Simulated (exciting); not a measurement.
Consider Ca2AsI, space group R-3m.

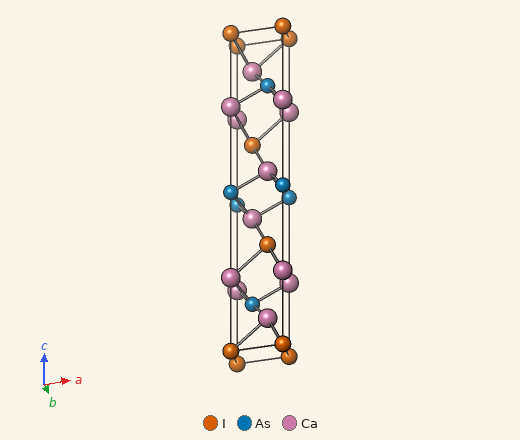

The structure (iodine orange, arsenic blue, calcium pink). Bonds to atoms that aren't drawn are left out. Some periodic images of atoms are drawn too.

```
I As Ca
1.0
     2.19850    1.26930    7.43000
    -2.19850    1.26930    7.43000
     0.00000   -2.53861    7.43000
I As Ca
1 1 2
Direct
  0.00000 0.00000 0.00000
  0.50000 0.50000 0.50000
  0.76870 0.76870 0.76870
  0.23130 0.23130 0.23130
```

Absorber: atom 3, with 3 As at 2.92 Å (pyramidal, site symmetry 3m). Method: exciting, all-electron LAPW+lo, LDA, exchange and screened direct term (singlet BSE), 3×3×3 shifted k points, 52 conduction bands, |G+q| up to 3 bohr⁻¹, full RPA screening with nempty = 85, Lorentzian half width 0.45 eV.

Q: What does the Ca K spectrum look like, and is there a bound core exciton?

Bound core exciton? Yes on this mesh: the first bright state (over 5 % of the brightest) lies at -3.26 eV from the Kohn–Sham onset; weaker or dark states reach down to -3.76 eV. Maxima (height): 3.5 eV (0.99), 5.7 eV (1.00), 8.3 eV (0.61), 9.6 eV (0.57), 11.7 eV (0.67), 13.4 eV (0.58) and 17.0 eV (0.52); 2 lower ones aren't listed.

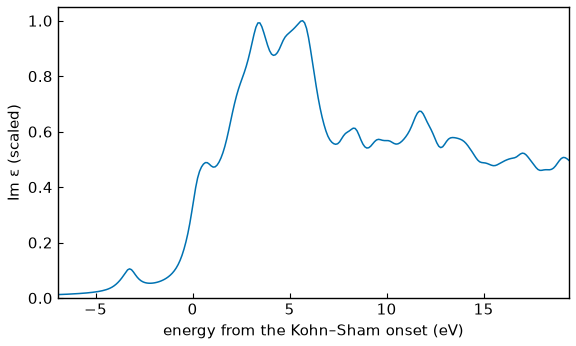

Energy from the Kohn–Sham onset, core level to the lowest empty state found on the meshes used; Im ε in relative units.

Binding energies aren't converged on 27 k points, and fine structure above the first lines is partly noise of the mesh. The kernel cutoff is low for a compact core orbital, so the effect of exchange is a lower bound. The zero comes from the shifted mesh, which comes near the band minimum without meeting it. Quadrupole transitions, which feed the pre-edge, are left out. The structure is a published determination, not relaxed.

Wall times in the study that this comes from, which may hold more runs than are used here (exciting, LDA, LAPW, Ca2AsI, 4 atoms, k-mesh 3×3×3), all on 4 MPI ranks of Intel Xeon at 2.70GHz, shared host:

| run | empty bands | runs | wall time |
| --- | --- | --- | --- |
| SCF | – | 2 | 46 to 51 s each |
| core-level BSE | 52 | 1 | 48 min |

Each time is that of one step. Some steps read the files of earlier runs, which need not all be listed here.

[Banner, clock and machine lines of the logs are left out without a mark of their own.]

[Logs are printed without paths, hosts, clocks, repeated set-up lines and the standing remarks that a program may print on its own settings, such as how far it seeks lower states.]

[Hosts, paths, dates, database ids (printed as entryN), source tags and the programs' standing remarks are cut or masked in the printed files.]
